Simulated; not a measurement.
**Single-point calculation, with input and output: C₅H₅In**

The run: single-point calculation of C₅H₅In. Method and program: RKS r2SCAN50-d3bjatm/def2-TZVP.

Some settings of this run were made unusual or wrong on purpose. The geometry comes from this level: PBE0-D4/def2-TZVP.

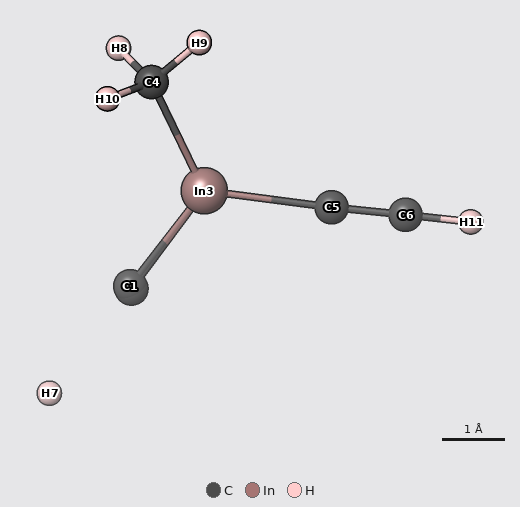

*The input geometry (ball-and-stick view, seen at a tilt; atoms are numbered from 1 in the order of the input). Sticks mark near contacts.*

Bond lengths as drawn: C–C 0.05 to 1.21 Å, C–H 1.07 to 1.09 Å and C–In 2.07 to 2.13 Å.

## Input file
```yaml
crystal:
  periodic: [false, false, false]
  atoms:
    - {symbol: C, position_ang: [1.743559, -0.261028, -1.004084]}
    - {symbol: C, position_ang: [1.743559, -0.261028, -1.054084]}
    - {symbol: In, position_ang: [-0.009037, -0.001840, 0.058730]}
    - {symbol: C, position_ang: [-0.053935, -0.262713, 2.173870]}
    - {symbol: C, position_ang: [-1.701407, 0.523192, -1.052280]}
    - {symbol: C, position_ang: [-2.700277, 0.827377, -1.662859]}
    - {symbol: H, position_ang: [3.678922, -0.554401, -2.215465]}
    - {symbol: H, position_ang: [0.108151, -1.315505, 2.411947]}
    - {symbol: H, position_ang: [-1.012994, 0.052473, 2.582071]}
    - {symbol: H, position_ang: [0.748103, 0.315146, 2.634672]}
    - {symbol: H, position_ang: [-3.575704, 1.095344, -2.209834]}
basis:
  gaussian: {orbitals: def2-TZVP}
hamiltonian: {xc: {name: r2SCAN50}, dispersion: d3bjatm}
```

Run on 4 threads of AMD EPYC, 23 GiB of memory available, shared host.

Launched with:
```bash
dft run in.yaml --threads 4 --pin off --events-out ev --progress --plain --max-ram 10444MiB
```

## Log
```
Functional definition: r2SCAN50
  name "r2SCAN50"
  cite "Bursch, Neugebauer, Ehlert & Grimme, J. Chem. Phys. 156, 134105 (2022) doi:10.1063/5.0086040"
  cite "Furness, Kaplan, Ning, Perdew & Sun, J. Phys. Chem. Lett. 11, 8208 (2020) doi:10.1021/acs.jpclett.0c02405"
  cite "Furness, Kaplan, Ning, Perdew & Sun, J. Phys. Chem. Lett. 11, 9248 (2020) doi:10.1021/acs.jpclett.0c03077"
  parent r2scan
  parameter a = 0.5
  parameter k0 = 0.174
  parameter k1 = 0.065
  parameter a1 = 4.9479
  exchange = (1 - a)*r2scan_x(k0 = k0, k1 = k1, a1 = a1) + a*exact_x
  correlation = r2scan_c
1832 factors; their error is unknown
mean field evaluation 1: about -2669.5934 eV, gradient 1.4e2 eV
mean field evaluation 2: about -2688.2735 eV, gradient 5.3e1 eV
mean field evaluation 4: about -2694.6929 eV, gradient 4.6e0 eV
mean field evaluation 8: about -2694.6916 eV, gradient 4.6e-1 eV
mean field evaluation 16: about -2694.6507 eV, gradient 5.0e-2 eV
a density is far from that of the atoms, so the factors are made again for it
1930 factors; integrals over basis functions are off by at most 1.2e-3 eV
mean field -2694.65122279 eV, -99.0266059375 hartree, gradient 7.7e-5 eV, S^2 0.000000; 0 other end points of the search recorded, 1 dependent functions left out
reference -2694.65123540 eV, -99.0266064009 hartree; 28, 28 occupied and 206, 206 virtual orbitals, 1930 factors
Total energy: -2694.75016719 eV, -99.0302420769 hartree
```

## What the run reported

- outcome: converged
- total energy: −2694.7502 eV
- mean-field energy: −2694.6512 eV
- dispersion energy: −0.0989 eV
- SCF solution under orbital rotations: stable
- wall time: 11 s (CPU time 41 s)
- peak memory: 0.76 GiB

The input was spoiled on purpose: two atoms are placed far too close. The program still converged; that alone doesn't make its numbers results for the intended system.
